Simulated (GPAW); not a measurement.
## InSe (R3m): changed settings of a GW run in GPAW

A base run on InSe (R3m), then changed inputs.

Method: LDA and many-body steps on it, plane waves, in GPAW 26.7.0.

The database entry behind the starting cell differs from later determinations by our own check (c about 1.5 % long), so it need not match the best structure at ambient conditions.

### 1. The starting structure

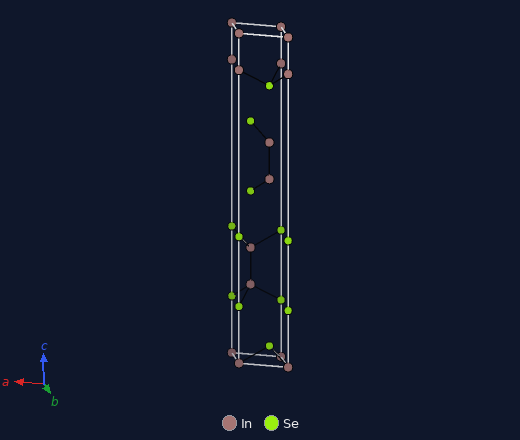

The starting structure, seen from a free direction (indium brown, selenium green). This picture shows the conventional cell, with its axes. Bonds to atoms that aren't drawn are left out. Some periodic images of atoms are drawn too.

As a file:

```xyz
4
Lattice="2.0000 1.1547 8.4400 -2.0000 1.1547 8.4400 0.0000 -2.3094 8.4400" Properties=species:S:1:pos:R:3 pbc="T T T"
In    0.0000    0.0000    0.0000
In    0.0000    0.0000    2.8206
Se    0.0000    0.0000   15.6098
Se    0.0000    0.0000   20.9675
```

The cell and positions come from the Crystallography Open Database and are kept as given unless a step says otherwise.

### 2. Base

This step: GPAW 26.7.0; G0W0 on LDA, plane waves, PAW.

Now the one-shot GW correction: screening in the RPA, then the self-energy of the levels asked for.

run.py

```python
import json
import numpy as np
from gpaw.mpi import world
from gpaw.response.g0w0 import G0W0

gw = G0W0('full.gpw',
    filename='gw',
    kpts=[0, 12],
    bands=(17, 21),
    ecut=48,
    nbands=88,
    integrate_gamma='WS',
    ppa=True)
gw.calculate()
res = {mode: {k: v for k, v in r.items() if k != 'sigma_eskwn'}
       for mode, r in gw.all_results.items()}

if world.rank == 0:
    with open('result.json', 'w') as f:
        json.dump(res, f, default=lambda x: x.tolist())
```

Command:

```sh
> mpirun -n 8 gpaw python run.py
```

Numbers of over 12 decimals in the logs are rounded to 6 here.

The program printed:

```text
Using integrator: PointIntegrator
FrequencyGridDescriptor(from 0.000+0.000j to 0.000+27.211j eV, 2 points)
Nonperiodic BCs:  [False False False]
Using integrator: PointIntegrator
FrequencyGridDescriptor(from 0.000+0.000j to 0.000+27.211j eV, 2 points)
Nonperiodic BCs:  [False False False]
  ___  _ _ _
 |   || | | |
 | | || | | |
 |__ ||_____|
 |___|

BZ k-points: Symmetries present (total): 6

  [... matrices ...]
64 k-points: 4 x 4 x 4 Monkhorst-Pack grid + [1/8,1/8,1/8]
13 k-points in the irreducible part of the Brillouin zone
       k-points in crystal coordinates                weights
   0:     0.00000000    0.00000000    0.00000000          1/64
   1:     0.25000000    0.00000000   -0.25000000          6/64
   2:     0.25000000    0.00000000    0.00000000          6/64
   3:     0.25000000    0.25000000   -0.25000000          6/64
   4:     0.25000000    0.25000000    0.00000000          6/64
   5:     0.25000000    0.25000000    0.25000000          2/64
   6:     0.50000000    0.00000000    0.00000000          3/64
   7:     0.50000000    0.25000000   -0.25000000          6/64
   8:     0.50000000    0.25000000    0.00000000         12/64
   9:     0.50000000    0.25000000    0.25000000          6/64
          ...
  12:     0.50000000    0.50000000    0.50000000          1/64

Distributing spins, k-points and bands (1 x 2 x 4) over 8 processes
Number of blocks: 1

Quasi particle states:
k-points (IBZ indices): [0, 12]
Band range: (17, 21)
  [... matrices ...]
Computational parameters:
Plane wave cut-off: 48 eV
Number of bands: 88
Coulomb cutoff: None
Broadening: 0.1 eV

fxc modes: GW
Kernel: RPA
Using Godby-Needs plasmon-pole approximation:
  Fitting energy: i*E0, E0 = 1.000 Hartree
Summing all q:

Calculating screened Coulomb potential
No Coulomb truncation
FrequencyGridDescriptor(from 0.000+0.000j to 0.000+27.211j eV, 2 points)
Removing empty qpoint cache files...

Calculating chi0 body with:
    Ground state adapter containing:
    Number of spins: 1
    Number of kpoints: 64
    Number of irreducible kpoints: 13
    Number of completely occupied states: 19
    Number of partially occupied states: 19
    Occupied states memory: 26.418686 M / cpu

    Linear response parametrization:
    q_c: [0.0, 0.0, 0.0]
    Number of frequency points: 2
    Planewave cutoff: 48.0
    Number of bands: 88
    Number of planewaves: 87
    Broadening (eta): 1e-06
    comm.size: 8
    kncomm.size: 8
    blockcomm.size: 1

    Memory estimate of potentially large arrays:
        chi0_wGG: 0.230988 M / cpu
Integrating chi0 body.

Symmetries of q_c:
    Direct symmetries (Uq -> q): 6
    Indirect symmetries (TUq -> q): 6
In total 12 allowed symmetries.

  [... matrices ...]
13 groups of equivalent kpoints. 79.6875% reduction.

Integral kind: response function
Integrating chi0 head and wings.

Symmetries of q_c:
    Direct symmetries (Uq -> q): 6
    Indirect symmetries (TUq -> q): 6
In total 12 allowed symmetries.

  [... matrices ...]
13 groups of equivalent kpoints. 79.6875% reduction.

Integral kind: response function wings

Calculating chi0 body with:
    Ground state adapter containing:
    Number of spins: 1
    Number of kpoints: 64
    Number of irreducible kpoints: 13
    Number of completely occupied states: 19
    Number of partially occupied states: 19
    Occupied states memory: 26.418686 M / cpu

[... the further q-points ...]

Results:
f:      Occupation numbers
eps:     KS-eigenvalues [eV]
vxc:     KS vxc [eV]
exx:     Exact exchange [eV]
sigma:   Self-energies [eV]
dsigma:  Self-energy derivatives
Z:       Renormalization factors
qp:      QP-energies [eV]

k-point 0 (0): (0.000, 0.000, 0.000)                GW
band       f     eps     vxc     exx   sigma  dsigma       Z      qp
                                                                   GW
  17   1.000   3.171 -16.024 -18.109   2.311  -0.277   0.783   3.348
  18   1.000   3.171 -16.024 -18.109   2.312  -0.277   0.783   3.348
  19   0.000   5.930 -15.071 -10.908  -2.765  -0.259   0.794   7.041
  20   0.000   6.288 -13.036  -8.560  -3.222  -0.240   0.807   7.300

k-point 1 (12): (0.500, 0.500, 0.500)                GW
band       f     eps     vxc     exx   sigma  dsigma       Z      qp
                                                                   GW
  17   1.000   3.248 -16.203 -18.265   2.303  -0.276   0.784   3.437
  18   1.000   4.385 -15.106 -16.151   1.367  -0.267   0.789   4.640
  19   0.000   4.594 -14.250 -10.544  -2.407  -0.245   0.803   5.636
  20   0.000   6.358 -12.980  -8.353  -3.346  -0.243   0.805   7.389
```

Elapsed: 68 s, on 8 MPI ranks of AMD EPYC 9R45, shared host; peak memory 4.9 GiB; 9.1 min of CPU time.

This step gave:

- G0W0 gap on the points computed: 0.9970 eV
- least direct G0W0 gap on the computed points: 0.9970 eV
- Z at the valence top: 0.7892
- Z at the conduction bottom: 0.8030
- starting gap on the mesh: 0.2086 eV
- k of the valence top: 0.5, 0.5, 0.5
- k of the conduction bottom: 0.5, 0.5, 0.5

The gap on the mesh goes from 0.21 eV to 1.00 eV, a correction of +0.79 eV.

### 3. Low response cutoff

run.py, as its differences from that of step 2:

```diff
@@ -9,4 +9,4 @@
     bands=(17, 21),
-    ecut=48,
-    nbands=88,
+    ecut=20,
+    nbands=135,
     integrate_gamma='WS',
```

Command:

```sh
> mpirun -n 8 gpaw python run.py
```

The program printed:

```text
Using integrator: PointIntegrator
FrequencyGridDescriptor(from 0.000+0.000j to 0.000+27.211j eV, 2 points)
Nonperiodic BCs:  [False False False]
Using integrator: PointIntegrator
FrequencyGridDescriptor(from 0.000+0.000j to 0.000+27.211j eV, 2 points)
Nonperiodic BCs:  [False False False]
  ___  _ _ _
 |   || | | |
 | | || | | |
 |__ ||_____|
 |___|

BZ k-points: Symmetries present (total): 6

  [... matrices ...]
64 k-points: 4 x 4 x 4 Monkhorst-Pack grid + [1/8,1/8,1/8]
13 k-points in the irreducible part of the Brillouin zone
       k-points in crystal coordinates                weights
   0:     0.00000000    0.00000000    0.00000000          1/64
   1:     0.25000000    0.00000000   -0.25000000          6/64
   2:     0.25000000    0.00000000    0.00000000          6/64
[...]
9:     0.50000000    0.25000000    0.25000000          6/64
          ...
  12:     0.50000000    0.50000000    0.50000000          1/64

Distributing spins, k-points and bands (1 x 2 x 4) over 8 processes
Number of blocks: 1

Quasi particle states:
k-points (IBZ indices): [0, 12]
Band range: (17, 21)
  [... matrices ...]
Computational parameters:
Plane wave cut-off: 20 eV
Number of bands: 135
Coulomb cutoff: None
Broadening: 0.1 eV

fxc modes: GW
Kernel: RPA
Using Godby-Needs plasmon-pole approximation:
  Fitting energy: i*E0, E0 = 1.000 Hartree
Summing all q:

Calculating screened Coulomb potential
No Coulomb truncation
FrequencyGridDescriptor(from 0.000+0.000j to 0.000+27.211j eV, 2 points)
Removing empty qpoint cache files...

Calculating chi0 body with:
    Ground state adapter containing:
    Number of spins: 1
    Number of kpoints: 64
    Number of irreducible kpoints: 13
    Number of completely occupied states: 19
    Number of partially occupied states: 19
[...]
q_c: [0.0, 0.0, 0.0]
    Number of frequency points: 2
    Planewave cutoff: 20.0
    Number of bands: 135
    Number of planewaves: 31
    Broadening (eta): 1e-06
    comm.size: 8
    kncomm.size: 8
    blockcomm.size: 1

    Memory estimate of potentially large arrays:
        chi0_wGG: 0.029327 M / cpu
Integrating chi0 body.

Symmetries of q_c:
    Direct symmetries (Uq -> q): 6
    Indirect symmetries (TUq -> q): 6
In total 12 allowed symmetries.

  [... matrices ...]
13 groups of equivalent kpoints. 79.6875% reduction.

Integral kind: response function
Integrating chi0 head and wings.

Symmetries of q_c:
    Direct symmetries (Uq -> q): 6
    Indirect symmetries (TUq -> q): 6
In total 12 allowed symmetries.

  [... matrices ...]
13 groups of equivalent kpoints. 79.6875% reduction.

Integral kind: response function wings

Calculating chi0 body with:
    Ground state adapter containing:
    Number of spins: 1
    Number of kpoints: 64
    Number of irreducible kpoints: 13
    Number of completely occupied states: 19
    Number of partially occupied states: 19
    Occupied states memory: 26.418686 M / cpu

[... the further q-points ...]

Results:
f:      Occupation numbers
eps:     KS-eigenvalues [eV]
vxc:     KS vxc [eV]
exx:     Exact exchange [eV]
sigma:   Self-energies [eV]
dsigma:  Self-energy derivatives
Z:       Renormalization factors
qp:      QP-energies [eV]

k-point 0 (0): (0.000, 0.000, 0.000)                GW
band       f     eps     vxc     exx   sigma  dsigma       Z      qp
                                                                   GW
  17   1.000   3.171 -16.024 -18.109   2.399  -0.254   0.797   3.421
  18   1.000   3.171 -16.024 -18.109   2.399  -0.254   0.797   3.421
  19   0.000   5.930 -15.071 -10.908  -2.757  -0.241   0.806   7.064
[...]
k-point 1 (12): (0.500, 0.500, 0.500)                GW
band       f     eps     vxc     exx   sigma  dsigma       Z      qp
                                                                   GW
[...]
19   0.000   4.594 -14.250 -10.544  -2.450  -0.230   0.813   5.614
  20   0.000   6.358 -12.980  -8.353  -3.359  -0.231   0.813   7.388
```

It took 1.7 min on 8 MPI ranks; peak memory 5 GiB; 14 min of CPU time.

This step gave:

```yaml
g0w0_gap_on_the_points_computed: 0.8803 eV
least_direct_g0w0_gap_on_the_computed_points: 0.8803 eV
z_at_the_valence_top: 0.8020
z_at_the_conduction_bottom: 0.8128
starting_gap_on_the_mesh: 0.2086 eV
k_of_the_valence_top: 0.5, 0.5, 0.5
k_of_the_conduction_bottom: 0.5, 0.5, 0.5
```

### 4. Unknown treatment of q = 0

run.py, as its differences from that of step 3:

```diff
@@ -9,5 +9,5 @@
     bands=(17, 21),
-    ecut=20,
+    ecut=64,
     nbands=135,
-    integrate_gamma='WS',
+    integrate_gamma='analytic',
     ppa=True)
```

Command:

```sh
> mpirun -n 8 gpaw python run.py
```

The program printed:

```text

--- the script ended with ---
KeyError: 'analytic'
```

Elapsed: 11 s, on 8 MPI ranks; peak memory 0.96 GiB.

The run stopped with an error after 11 s.

The fault put into this input: unknown treatment of q = 0.

### 5. The runs together

Times are wall times on 8 MPI ranks of AMD EPYC 9R45, shared host, good to a factor of about two.

```
                run   mesh  bands  screening cutoff (eV)  DFT gap (eV)  gap on the mesh (eV)  direct (eV)     time
               base  4×4×4     88                     48         0.209                 0.997        0.997     68 s
low response cutoff  4×4×4    135                     20         0.209                 0.880        0.880  1.7 min
```

### 6. Results

| Property | Result |
| --- | --- |
| base | 0.997 eV |
| low response cutoff | 0.880 eV |
| known limits | not at the basis limit; no spin-orbit coupling |

What this shows: Low response cutoff: −0.117 eV against base (keys changed: ecut_chi and nbands; the shift is their joint effect). Bands and cutoff are finite, so the gap is not at the basis limit. The miss can reach some tenths of an eV and take either sign; the mesh is an error of its own. These stock PAW sets were not made for GW; the filled d or f shell of Se lies in the frozen core, which bears on start and correction. In the G0W0 runs levels were corrected at 2 k points alone, so a gap called «on the mesh» is the least over those, and an edge elsewhere would be missed. The many-body steps are scalar-relativistic: spin-orbit coupling is not in them.

[Paths, hosts, dates, memory and timing lines, banners, echoed tables and standing remarks are left out of the program output.]

[Logs are printed without paths, hosts, clocks, repeated set-up lines and the standing remarks that a program may print on its own settings, such as how far it seeks lower states.]

[Runs of the session that timed out or met a known fault of the program may be left out.]

[Hosts, paths, dates, database ids (printed as entryN), source tags and the programs' standing remarks are cut or masked in the printed files.]
